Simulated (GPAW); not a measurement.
# Momentum dependence of losses in PtSe₂

Sudovikovite (PtSe₂), trigonal, space group P3̄m1 (No. 164); a = 3.724 Å and c = 5.062 Å. GPAW computed the loss function with PBE in the random-phase approximation, with local fields, on 15 × 15 × 9 k-points and with Lorentzian lines of 0.30 eV full width. Each curve belongs to one momentum that the fast electron hands over, and is widened by a Gaussian of 0.8 eV, much as a spectrometer would do.

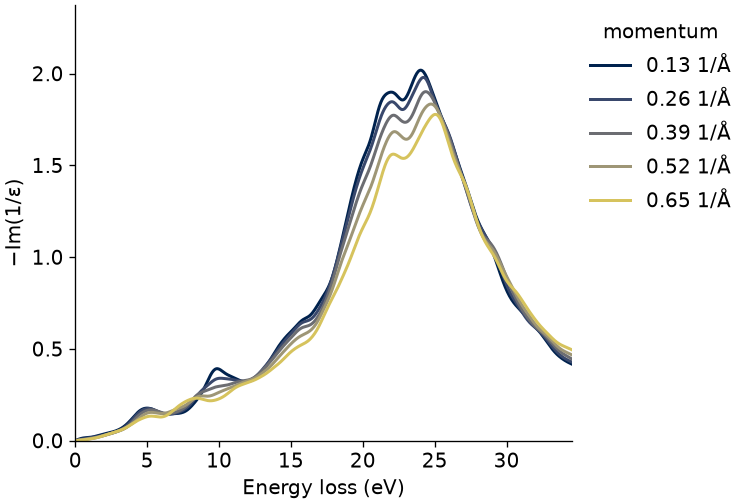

| momentum (1/Å) | highest point (eV) | its height |
| --- | --- | --- |
| 0.13 | 24.0 | 2.02 |
| 0.26 | 24.2 | 1.98 |
| 0.39 | 24.4 | 1.90 |
| 0.52 | 24.8 | 1.83 |
| 0.65 | 25.1 | 1.78 |

The highest point moves up with momentum, from 24.0 to 25.1 eV. Its height falls with each step. The momentum lies across the main axis.

The run also holds a curve at 0.78 1/Å, not shown here.

Wall times in the study that this comes from, which may hold more runs than are used here (GPAW, PBE, PtSe2, 3 atoms, cutoff 500 eV), all on 1 thread of Arm Neoverse V1, shared host:

| run | k-mesh | local-field cutoff | wall time |
| --- | --- | --- | --- |
| SCF | 9×9×5 | – | 24 s |
| states at fixed density | 15×15×9 | – | 8.4 min |
| loss spectrum | 15×15×9 | 50 eV | 13 min |

Each time is that of one step. Some steps read the files of earlier runs, which need not all be listed here.
